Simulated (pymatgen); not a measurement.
# ZnN₄H₈Cl₂: X-ray and neutron lines compared

ZnN₄H₈Cl₂, monoclinic, space group C2/m (No. 12), a = 8.990 Å, b = 7.920 Å, c = 4.130 Å and β = 105.5°. Both patterns were computed from this one structure by kinematic theory, for Cu Kα₁ radiation (1.5406 Å) and neutrons of 1.594 Å (nuclear scattering alone). The axis d doesn’t depend on the wavelength, so lines of the same planes stand at the same place.

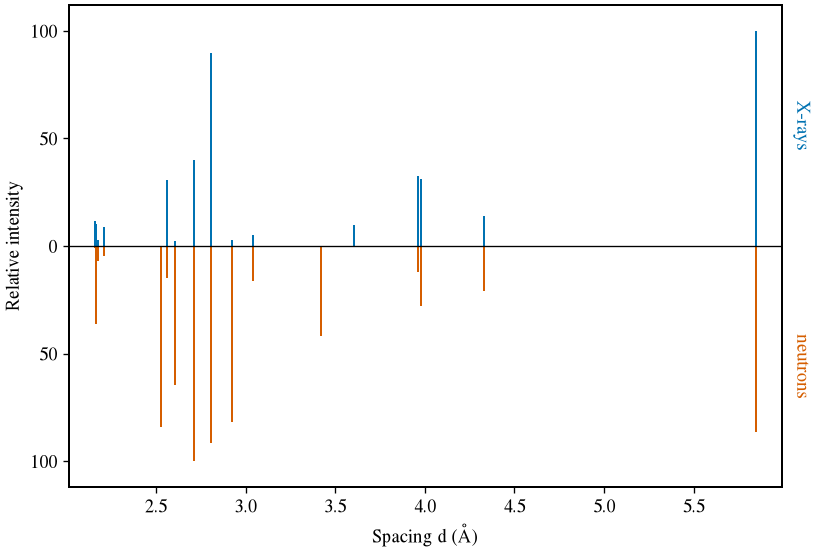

In the range that both cover, (110) (d = 5.845 Å) is the strongest line with X-rays and (310) (d = 2.713 Å) with neutrons. (220) goes from 3 % with X-rays to 82 % with neutrons. X-rays scatter from electrons, so Zn with 30 of them outweighs H with 1, and the atoms' scattering falls off towards small d. Neutrons scatter from nuclei, without such a fall-off, and with scattering lengths that have nothing to do with the number of electrons: 5.7 fm for Zn, 9.6 fm for Cl, 9.4 fm for N and −3.7 fm for H. The negative sign of H means a phase opposite to that of the other nuclei. The X-ray pattern was computed with B factors of 1.3 to 2.3 Å², the neutron pattern with the atoms at rest. Both patterns are scaled to their strongest line in the range shown; lines under about 1 % are missing.

Wall times of the underlying runs (pymatgen, ZnH8N4Cl2), all on 1 thread of Arm Neoverse V1, shared host:

| run | wall time |
| --- | --- |
| X-ray powder pattern | 1.5 s |
| neutron powder pattern | 1.8 s |
